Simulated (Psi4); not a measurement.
# OF2 (oxygen difluoride) at PBE0/cc-pVTZ

What is the vertical ionisation energy of OF2 (oxygen difluoride) at PBE0/cc-pVTZ? 

The calculation is run with Psi4 1.11.

2 further runs of the same task are left out: 2 set aside as unsound or not needed.

**What was measured.**

NIST CCCBDB quotes, for the gas: dipole moment 0.3 D.

The results are compared with them further down.

## 1. The system as given

The species is OF2 (3 atoms), meant as a singlet with charge 0. As SMILES, `FOF`. Geometry: relaxed at PBE0-D4/def2-TZVP.

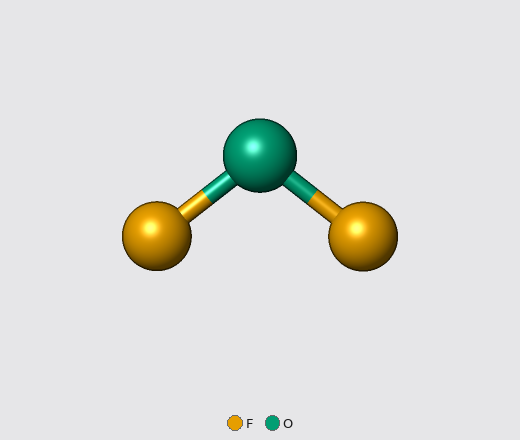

Viewed from a chosen angle; fluorine amber, oxygen teal.

## 2. A single-point energy at PBE0/cc-pVTZ

f2o.inp reads:

```
memory 2200 MB

molecule molecule1 {
  0 1
  F
  O 1 r2
  F 2 r3 1 a3

  r2 = 1.380733
  r3 = 1.380745
  a3 = 103.90453
  symmetry c1
  no_reorient
  no_com
}

set {
  puream               true
  e_convergence        1e-09
  d_convergence        1e-08
  scf_type             pk
  dft_radial_points    99
  dft_spherical_points 590
}

result, w = energy("pbe0/cc-pVTZ", return_wfn=True)
oeprop(w, "QUADRUPOLE", "MAYER_INDICES", "WIBERG_LOWDIN_INDICES")
```

Command:

```console
$ psi4 f2o.inp f2o.out -n 1
```

f2o.out:

```text
[...]
  Running in c1 symmetry.
[...]
  Nuclear repulsion =   74.899333547315663
[...]
  Multiplicity = 1
[...]
  Nalpha       = 13
  Nbeta        = 13
[...]
    Number of basis functions: 90
[...]
   @RKS iter   1:  -274.47084925240131   -3.61345e-01   3.73253e-03 DIIS/ADIIS
[...]
   @RKS iter  11:  -274.50021583550432   -1.08002e-12   1.25678e-09 DIIS
[...]
    Orbital Energies [Eh]
    ---------------------
    Doubly Occupied:
       1A    -24.855661     2A    -24.855654     3A    -19.431443
       4A     -1.392258     5A     -1.272255     6A     -0.970533
       7A     -0.645405     8A     -0.599076     9A     -0.577427
      10A     -0.483064    11A     -0.465722    12A     -0.462580
      13A     -0.350490
[...]
  @RKS Final Energy:  -274.50021583550432
   => Energetics <=
    Nuclear Repulsion Energy =             74.8993335473156634
    One-Electron Energy =                -530.3862880138024138
    Two-Electron Energy =                 203.0051108606893990
    DFT Exchange-Correlation Energy =     -22.0183722297069870
    Empirical Dispersion Energy =           0.0000000000000000
    VV10 Nonlocal Energy =                  0.0000000000000000
    Total Energy =                       -274.5002158355043207
[...]
 Multipole Moments:
 ------------------------------------------------------------------------------------
     Multipole            Electronic (a.u.)      Nuclear  (a.u.)        Total (a.u.)
 ------------------------------------------------------------------------------------
 L = 1.  Multiply by 2.5417464519 to convert [e a0] to [Debye]
 Dipole X            :          0.2962448           -0.3768309           -0.0805861
 Dipole Y            :          0.2318642           -0.2949151           -0.0630509
 Dipole Z            :         -0.0000000            0.0000000           -0.0000000
 Magnitude           :                                                    0.1023207
 L = 2.  Multiply by 1.3450342976 to convert [e a0^2] to [Debye ang]
 Quadrupole XX       :        -48.4294251           37.7549078          -10.6745173
 Quadrupole XY       :         30.0631807          -29.9290472            0.1341335
[...]
```

Run time: 17 s. Hardware: 1 thread of Intel Xeon at 2.50GHz (Skylake/Cascade Lake), shared host; peak memory 0.73 GiB.

## 3. The doublet cation: energy and gradient at UPBE0/cc-pVTZ

calc.dat reads:

```
memory 2.2 GB

molecule molecule1 {
  1 2
  F      1.80145702    -0.64243129     0.92269657
  O      0.00098266     1.06563546     0.11723861
  F     -1.80243967    -0.42322306    -1.03993518
  units au
  symmetry c1
  no_reorient
  no_com
}

set globals {
  basis                cc-pVTZ
  reference            uks
  puream               true
  e_convergence        1e-09
  d_convergence        1e-08
  scf_type             pk
  dft_radial_points    99
  dft_spherical_points 590
  maxiter              100
}

E, wfn = gradient('pbe0', return_wfn=True)
oeprop(wfn, 'WIBERG_LOWDIN_INDICES', 'MULLIKEN_CHARGES', 'DIPOLE')
```

Command:

```console
$ psi4 -i calc.dat -o calc.out -n 1
```

calc.out (excerpt; [...] marks lines left out):

```text
[...]
  Running in c1 symmetry.
[...]
  Nuclear repulsion =   74.899326465637358
[...]
  Multiplicity = 2
[...]
  Nalpha       = 13
  Nbeta        = 12
[...]
    Number of basis functions: 90
[...]
   @UKS iter   1:  -273.89464419426469    2.14860e-01   6.56963e-03 ADIIS/DIIS
[...]
   @UKS iter  14:  -274.02093052047132   -3.80851e-12   6.27273e-09 DIIS
[...]
   @S^2 Observed:                7.544730394E-01
[...]
  @UKS Final Energy:  -274.02093052047132
   => Energetics <=
    Nuclear Repulsion Energy =             74.8993264656373583
    One-Electron Energy =                -519.8557804419936019
    Two-Electron Energy =                 192.5633089180297759
    DFT Exchange-Correlation Energy =     -21.6277854621448888
    Empirical Dispersion Energy =           0.0000000000000000
    VV10 Nonlocal Energy =                  0.0000000000000000
    Total Energy =                       -274.0209305204713246
[...]
  -Total Gradient:
     Atom            X                  Y                   Z
    ------   -----------------  -----------------  -----------------
       1        0.039041059356    -0.044921599758     0.016601962605
       2        0.000080412729     0.085067299446     0.009359927073
       3       -0.039121497119    -0.040169078674    -0.025964463677
[...]
 Multipole Moments:
 ------------------------------------------------------------------------------------
     Multipole            Electronic (a.u.)      Nuclear  (a.u.)        Total (a.u.)
 ------------------------------------------------------------------------------------
 L = 1.  Multiply by 2.5417464519 to convert [e a0] to [Debye]
 Dipole X            :          0.0012153           -0.0009826            0.0002327
 Dipole Y            :          1.3054700           -1.0658055            0.2396645
 Dipole Z            :          0.1436129           -0.1172386            0.0263743
 Magnitude           :                                                    0.2411114
[...]
  Mulliken Charges: (a.u.)
   Center  Symbol    Alpha    Beta     Spin     Total
       1     F     4.46471  4.30232  0.16240  0.23297
       2     O     4.07057  3.39536  0.67521  0.53406
       3     F     4.46471  4.30232  0.16239  0.23296
   Total alpha = 13.00000, Total beta = 12.00000, Total charge =  1.00000
  Wiberg Bond Indices using Orthogonal Lowdin Orbitals:
  Total Bond Index:
  Irrep: 1 Size: 3 x 3
[...]
```

Run time: 46 s. Hardware: 1 thread of Intel Xeon at 2.50GHz (Skylake/Cascade Lake), shared host; peak memory 0.73 GiB.

## 4. Outcome

At PBE0/cc-pVTZ:

```
                                          quantity          value
                         singlet OF2: total energy  -274.50022 Eh
                        singlet OF2: dipole moment         0.26 D
                          singlet OF2: HOMO energy       -9.54 eV
                          singlet OF2: LUMO energy       -1.78 eV
                        singlet OF2: HOMO–LUMO gap        7.76 eV
                      doublet cation: total energy  -274.02093 Eh
doublet cation: HOMO energy (highest over α and β)      -21.93 eV
 doublet cation: LUMO energy (lowest over α and β)      -16.52 eV
                              doublet cation: ⟨S²⟩          0.754
          doublet cation: largest force on an atom     4.401 eV/Å
vertical ionisation energy (to the doublet cation)      13.042 eV
```

**Reading.** The vertical ionisation energy comes to 13.04 eV (1258 kJ/mol). The negative HOMO energy of the first species, 9.54 eV, lies 3.50 eV below that difference. At PBE0/cc-pVTZ: Experiment gives 0.30 D for the dipole moment (NIST CCCBDB), so the computed value is 0.04 D (13 %) too low.
